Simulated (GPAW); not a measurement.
# Band structure of MoS₂

MoS₂ (space group P6̄m2, No. 187), with a = 3.184 Å and c = 17.335 Å. The bands below were calculated in GPAW with the LDA functional (a plane-wave cutoff of 450 eV). Dots are the computed points. Zero is the top of the valence band.

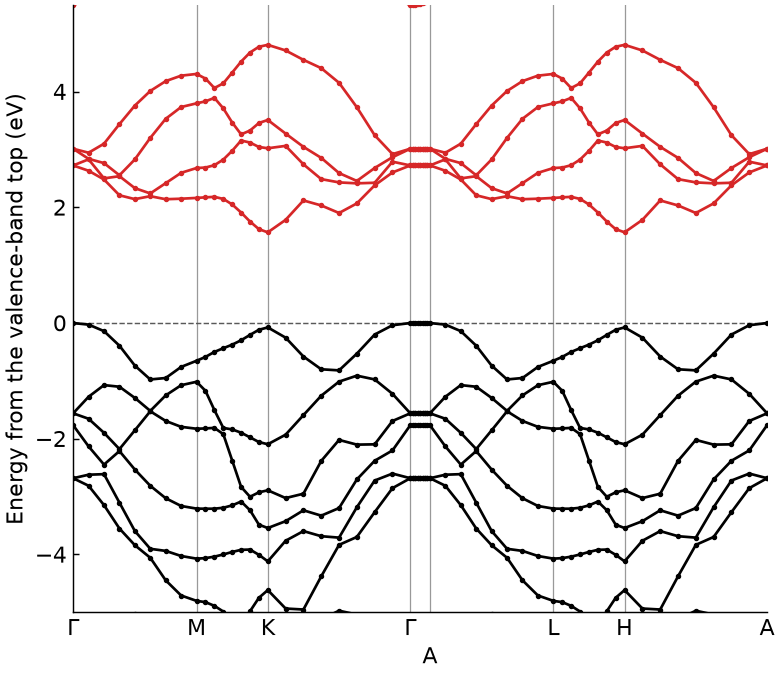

Along this path the valence-band top lies at Γ and A and the conduction-band bottom at K and H. That makes an indirect gap of 1.57 eV. Vertical transitions start at 1.64 eV, at K and H. LDA as a rule gives too small a gap, so the measured one is probably larger. Spin–orbit coupling isn't included.

Measured cost of this study's runs, whether or not they are used above (GPAW, LDA, MoS2, 3 atoms, cutoff 450 eV), all on 4 MPI ranks of Intel Xeon Platinum 8488C (Sapphire Rapids), shared host:

| run | k-mesh | wall time |
| --- | --- | --- |
| SCF | 9×9×2 | 7.7 s |
| bands | – | 17 s |

Each time is that of one step. Some steps read the files of earlier runs, which need not all be listed here.
